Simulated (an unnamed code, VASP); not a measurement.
**MnGa4 in two plane-wave programs**

Aim: how closely do two programs agree when they are given the same cell, functional and k mesh?

Method: plane waves, with VASP 6.6.1 beside it; single point at LDA and relaxation of cell and atoms at PBEsol, in the unnamed code.

## 1. The starting structure

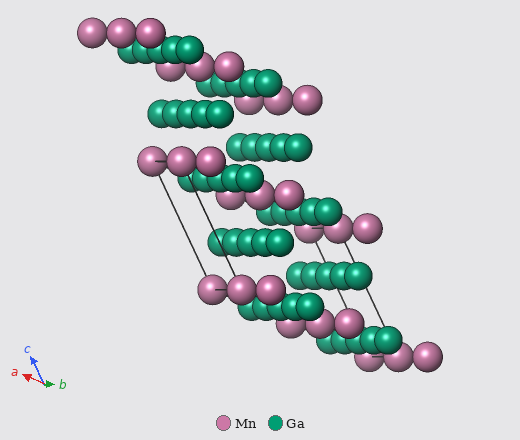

The starting structure, seen from a free direction (manganese pink, gallium teal). 1×2×2 cells are drawn. Some periodic images of atoms are drawn too.

## 2. The unnamed code: single point, LDA

The unnamed code runs on its default PAW (the set named soft_2) files.

With cell and atoms fixed, the geometry can't cause a difference; cores, projectors, grids and the points listed under the comparison can.

input.yaml reads:

```yaml
crystal:
  lattice:
    - [-5.54372878, 5.54372878, 5.54372878]
    - [0.0, 0.0, 5.54372878]
    - [0.0, 5.54372878, 0.0]
  atoms:
    - { symbol: Mn, position: [0.0, 0.0, 0.0], spin: 4.0 }
    - { symbol: Mn, position: [0.5, 0.0, 0.0], spin: -4.0 }
    - { symbol: Ga, position: [0.75, 0.0, 0.5] }
    - { symbol: Ga, position: [0.25, 0.0, 0.5] }
    - { symbol: Ga, position: [0.75, 0.5, 0.0] }
    - { symbol: Ga, position: [0.25, 0.5, 0.0] }
    - { symbol: Ga, position: [0.25, 0.0, 0.0] }
    - { symbol: Ga, position: [0.75, 0.0, 0.0] }
    - { symbol: Ga, position: [0.75, 0.5, 0.5] }
    - { symbol: Ga, position: [0.25, 0.5, 0.5] }
hamiltonian:
  xc: lda
  pseudopotentials: { kind: paw }
magnetization:
  spin_polarized: true
kpoints:
  mp_grid: { grid: [6, 6, 6] }
scf:
  occupations: { method: fermi_dirac, width: 0.05 }
  n_extra_bands: 12
output:
  forces: true
  stress: true
  eigenvalues: true
  write_density: true
  write_potential: true
  elf: true
  volumetric_format: npy
```

On the command line:

```
> dft run input.yaml --threads 4 --pin off --max-ram 9216MiB --backend cpu --events-out ev --progress --plain --runs-dir out
```

Numbers of over 12 decimals in the logs are rounded to 6 here.

The program printed:

```text
scf.n_extra_bands = 12 over 67 filled bands (N_el = 134.0): the run solves 79 bands
Engine: dft, aarch64-unknown-linux-gnu
Pseudopotentials: kind: paw
Pseudopotential: Mn, paw, valence charge 15, recommended cutoff 420 eV (normal), Mn.paw
Pseudopotential: Ga, paw, valence charge 13, recommended cutoff 420 eV (normal), Ga.paw
Functional definition: SPW92
  exchange = slater_x
  correlation = pw_c
Crystal: 10 atoms, lattice volume = 170.375 Å³
Basis set: ecut = 420 eV, 3287 PW (Γ)
Bands: 79, of which v1, the nominal top of the filled ones, is band 67 counted from 1 (66 counted from 0)
Symmetry: 48 space group operations
Space group: Pm-3m (ITA 221), of the structure as read, at distance tolerance 5.5e-5 Å
Magnetic group: BNS 221.97 (UNI 1599), of the structure as read, at distance tolerance 5.5e-5 Å
k-points: 20 of 216
Non-local potential: Mn, projectors of the file, l = 0: 3, l = 1: 2, l = 2: 3, l = 3: 1
Non-local potential: Ga, projectors of the file, l = 0: 2, l = 1: 2, l = 2: 3, l = 3: 1
PAW form: soft (Blöchl's): semilocal exchange-correlation on the pseudo side does not see the compensation charge
PAW frozen core: Mn, regenerated for the run's functional, and the local potential with it (the file was generated under x = pbe(κ = 0.804, μ = 0.219515), c = pbe(β = 0.066725))
PAW frozen core: Ga, regenerated for the run's functional, and the local potential with it (the file was generated under x = pbe(κ = 0.804, μ = 0.219515), c = pbe(β = 0.066725))
PAW one-centre angular grid: Mn, 590 points (default); XC on 64 Gauss nodes
PAW one-centre angular grid: Ga, 590 points (default); XC on 64 Gauss nodes
Initial density: superposition of atomic densities (chi_scale 0.1, normalization cell)
Starting moments: Σ|m| = 8 μB on 2 of 10 sites
Starting magnetic order: antiferromagnet; a translation exchanges its spin sublattices: spin-degenerate at every k-point
Initial wavefunctions: pseudopotential atomic-orbital guess
Functional: x = slater, c = lda
SCF iter   1: F=—  HF=-37341.943610 eV  |F-HF|=—  |Δ(HF+E_count)|=         —  Δρ=1.05e-1 (↑1.05e-1 ↓1.05e-1)  dr2=5.70e0  dr2_m=1.61e1  M=0.000 μB ∫|m|=2.870 μB  β_m=0.30  ethr=3.10e-3  ⟨swp⟩=6.4  Hψ=5296  notcnv=0
Mixer restart at iter 1: flushing history
preconditioner: auto → Kerker (q_TF=auto, 2.621 Å⁻¹)  [metal: Δε(μ)=0.067 eV  Ē_g=13.309 eV  σ=0.050 eV  W_gap=0.32  n_scr=56 (ndim 8)  ℏωp=30.9 eV  f_vac=0.000  D(μ)=4.61/eV (n_scr^D=26)]
spin=Collinear: Kerker preconditioning applied to the charge; magnetization (m = ρ↑ − ρ↓) channel mixes plain (no charge-response kernel on spin).
SCF iter   2: F=—  HF=-37339.847411 eV  |F-HF|=—  |Δ(HF+E_count)|=    2.10e0  Δρ=6.97e-2 (↑6.97e-2 ↓6.97e-2)  dr2=5.56e0  dr2_m=7.06e0  M=0.000 μB ∫|m|=3.050 μB  β_m=0.59  ethr=3.10e-3  ⟨swp⟩=2.0  Hψ=1991  notcnv=0  defer=50
SCF iter   3: F=—  HF=-37341.592306 eV  |F-HF|=—  |Δ(HF+E_count)|=    1.74e0  Δρ=3.27e-2 (↑3.27e-2 ↓3.27e-2)  dr2=1.78e0  dr2_m=1.24e0  M=0.000 μB ∫|m|=2.277 μB  β_m=0.61  ethr=3.10e-3  ⟨swp⟩=4.3  Hψ=3413  notcnv=0  defer=48
SCF iter   4: F=—  HF=-37340.340090 eV  |F-HF|=—  |Δ(HF+E_count)|=    1.25e0  Δρ=6.88e-3 (↑6.88e-3 ↓6.88e-3)  dr2=6.46e-1  dr2_m=2.77e-2  M=0.000 μB ∫|m|=1.953 μB  β_m=0.68  ethr=1.33e-3  ⟨swp⟩=3.0  Hψ=3457  notcnv=0  defer=45
SCF iter   5: F=—  HF=-37339.940759 eV  |F-HF|=—  |Δ(HF+E_count)|=   3.99e-1  Δρ=1.08e-2 (↑1.08e-2 ↓1.08e-2)  dr2=6.74e-1  dr2_m=3.07e-2  M=0.000 μB ∫|m|=1.739 μB  β_m=0.65  ethr=4.82e-4  ⟨swp⟩=4.3  Hψ=3265  notcnv=0  defer=45
SCF iter   6: F=—  HF=-37340.238254 eV  |F-HF|=—  |Δ(HF+E_count)|=   2.97e-1  Δρ=9.64e-3 (↑9.64e-3 ↓9.64e-3)  dr2=5.81e-1  dr2_m=1.98e-2  M=0.000 μB ∫|m|=1.880 μB  β_m=0.82  ethr=4.82e-4  ⟨swp⟩=2.2  Hψ=1979  notcnv=0  defer=48
SCF iter   7: F=—  HF=-37340.377099 eV  |F-HF|=—  |Δ(HF+E_count)|=   1.39e-1  Δρ=1.11e-3 (↑1.11e-3 ↓1.11e-3)  dr2=9.06e-3  dr2_m=3.68e-4  M=0.000 μB ∫|m|=2.152 μB  β_m=0.81  ethr=4.34e-4  ⟨swp⟩=3.0  Hψ=2250  notcnv=0  defer=48
SCF iter   8: F=—  HF=-37340.374128 eV  |F-HF|=—  |Δ(HF+E_count)|=   2.97e-3  Δρ=9.28e-4 (↑9.28e-4 ↓9.28e-4)  dr2=1.49e-3  dr2_m=1.08e-3  M=0.000 μB ∫|m|=2.165 μB  β_m=0.90  ethr=6.76e-6  ⟨swp⟩=2.0  Hψ=2788  notcnv=0  defer=46
SCF iter   9: F=—  HF=-37340.373673 eV  |F-HF|=—  |Δ(HF+E_count)|=   4.56e-4  Δρ=4.14e-4 (↑4.14e-4 ↓4.14e-4)  dr2=1.34e-3  dr2_m=3.26e-5  M=0.000 μB ∫|m|=2.191 μB  β_m=0.95  ethr=1.11e-6  ⟨swp⟩=2.5  Hψ=2335  notcnv=0  defer=46
SCF iter  10: F=—  HF=-37340.373730 eV  |F-HF|=—  |Δ(HF+E_count)|=   5.78e-5  Δρ=1.15e-4 (↑1.15e-4 ↓1.15e-4)  dr2=9.13e-5  dr2_m=3.86e-6  M=0.000 μB ∫|m|=2.193 μB  β_m=0.98  ethr=9.97e-7  ⟨swp⟩=2.0  Hψ=1789  notcnv=0  defer=46
SCF iter  11: F=—  HF=-37340.373732 eV  |F-HF|=—  |Δ(HF+E_count)|=   1.73e-6  Δρ=2.01e-5 (↑2.01e-5 ↓2.01e-5)  dr2=1.09e-6  dr2_m=5.08e-7  M=0.000 μB ∫|m|=2.193 μB  β_m=0.99  ethr=6.81e-8  ⟨swp⟩=2.0  Hψ=1968  notcnv=0  defer=46
SCF iter  12: F=—  HF=-37340.373732 eV  |F-HF|=—  |Δ(HF+E_count)|=   3.82e-7  Δρ=5.41e-6 (↑5.41e-6 ↓5.41e-6)  dr2=1.66e-7  dr2_m=1.12e-8  M=0.000 μB ∫|m|=2.194 μB  β_m=0.98  ethr=8.14e-10  ⟨swp⟩=2.0  Hψ=2091  notcnv=0  defer=46
SCF iter  13: F=—  HF=-37340.373733 eV  |F-HF|=—  |Δ(HF+E_count)|=   1.62e-8  Δρ=4.70e-7 (↑4.70e-7 ↓4.70e-7)  dr2=9.42e-10  dr2_m=1.73e-10  M=0.000 μB ∫|m|=2.194 μB  β_m=0.99  ethr=1.24e-10  ⟨swp⟩=2.0  Hψ=1932  notcnv=0  defer=46
SCF iter  14: F=-37340.373733 eV  HF=-37340.373733 eV  |F-HF|=8.73e-10  |Δ(HF+E_count)|=  2.18e-11  Δρ=3.46e-7 (↑3.46e-7 ↓3.46e-7)  dr2=9.62e-10  dr2_m=6.06e-12  M=0.000 μB ∫|m|=2.194 μB  ethr=1.00e-12  ⟨swp⟩=10.9  Hψ=9556  notcnv=0
SCF 1 converged in 14 iterations: F = -37340.373733 eV  dr2 = 9.62e-10
  greatest PAW one-centre occupation: 1.001 electrons in one spin orbital (limit 2), on the Mn atom at site 1 (counted from 0), in its partial waves of l = 1
SCF converged after 14 iterations
Magnetization: 0.0000 μB (67.0000 up, 67.0000 down)
Absolute magnetization: 2.2058 μB (∫|ρ↑−ρ↓|, with the PAW one-centre terms)
Spin contamination: 0.6358 ħ² per cell (⟨S²⟩ above its minimum at these occupations)
Per-site moments (μB) at R_I (Å): [(0.878007, 0.990208), (-0.878007, 0.990208), (2.9037159658418605e-17, 0.990208), (-2.770725634139599e-17, 0.990208), (2.524872437556204e-17, 0.990208), (-2.3918821058539488e-17, 0.990208), (-7.83777972773464e-18, 0.990208), (1.382356867989394e-16, 0.990208), (2.1662390167728208e-17, 0.990208), (-2.2992293484750862e-17, 0.990208)]
Free energy (F): -37340.373733 eV
Harris-Foulkes:  -37340.373733 eV  (|F-HF|=8.73e-10)
Internal energy: -37340.334433 eV  (E = F + TS)
E sigma→0 (E₀):  -37340.354083 eV
Entropy (-TS):   -0.039300 eV (-3.930 meV/atom)
Fermi energy:    10.960731 eV
--- Per-component energies (eV) ---
  E_band       = -790.320516
  E_kinetic    = 1553.068569
  E_local      = -19465.057022  (includes V_loc(G=0)·N_el)
  E_nonlocal   = 3883.471506
  E_hartree    = 8941.904204
  E_xc         = -785.953623
  E_vxc        = -771.086167  (∫ρ·V_xc dr)
  E_paw        = -17766.799237  (= ΣΔE_a)
  E_vpaw       = -3874.528277  (= ΣTr[D̂ρ^β])
  E_aug_tail   = -0.000670  (compensation charges beyond the density's cutoff)
  E_ewald      = -13715.563906
  E_core_change = 14.595745  (= ΣΔE_core)
  E_smearing   = -0.039300  (= −TS)
  E_closure    = -0.000000  (closes the sum)
  Σ components = -37340.373733   (vs F -37340.373733, Δ=0.00e0)
--- Forces (eV/Å), atoms counted from 1 ---
  atom   1  Mn    -0.00000000    -0.00000000    -0.00000000
  atom   2  Mn    -0.00000000    -0.00000000    -0.00000000
  atom   3  Ga     0.00000000     0.00000000    -0.00000000
  atom   4  Ga    -0.00000000    -0.00000000     0.00000000
  atom   5  Ga     0.00000000    -0.00000000     0.00000000
  atom   6  Ga    -0.00000000     0.00000000    -0.00000000
  atom   7  Ga    -0.00000000     0.00000000     0.00000000
  atom   8  Ga     0.00000000    -0.00000000    -0.00000000
  atom   9  Ga     0.00000000     0.00000000     0.00000000
  atom  10  Ga    -0.00000000    -0.00000000    -0.00000000
  max |Σ_I F_I| component: 3.60e-28 eV/Å
--- Stress (GPa, compression-positive) ---
       -4.933343       0.000000       0.000000
       -0.000000      -4.933343       0.000000
       -0.000000      -0.000000      -4.933343
  P = ⅓ Tr σ = -4.9333 GPa (-49.333 kbar)
--- Band table (eV; the first three rows and the last of 40) ---
  k-point 0 ↑: bands = [... 63 lower, 8.9971, 9.6111, 9.6111, 9.7519, 9.7519, 9.7519, 11.0741, 11.0741, ... 8 higher]
  k-point 1 ↑: bands = [... 63 lower, 8.9943, 9.1014, 9.2748, 10.2618, 10.4631, 10.4752, 11.1703, 11.1745, ... 8 higher]
  k-point 2 ↑: bands = [... 63 lower, 8.8945, 9.1852, 9.3148, 10.9102, 11.1492, 11.2612, 11.4295, 11.6079, ... 8 higher]
  k-point 19 ↓: bands = [... 63 lower, 9.3558, 9.7106, 9.7106, 13.6423, 13.6423, 13.6423, 13.6574, 13.6574, ... 8 higher]
```

Elapsed: 16 s, on 4 threads of Arm Neoverse V1, shared host; peak memory 0.89 GiB; 59 s of CPU time.

The run ends at a pressure of -4.93 GPa.

(Part 1 of 3 ends here.)

[Lines on the potential files, build, host, timing and source positions are cut from VASP's logs without a mark.]

[Logs are printed without paths, hosts, clocks, repeated set-up lines and the standing remarks that a program may print on its own settings, such as how far it seeks lower states.]

[Hosts, paths, dates, database ids (printed as entryN), source tags and the programs' standing remarks are cut or masked in the printed files.]
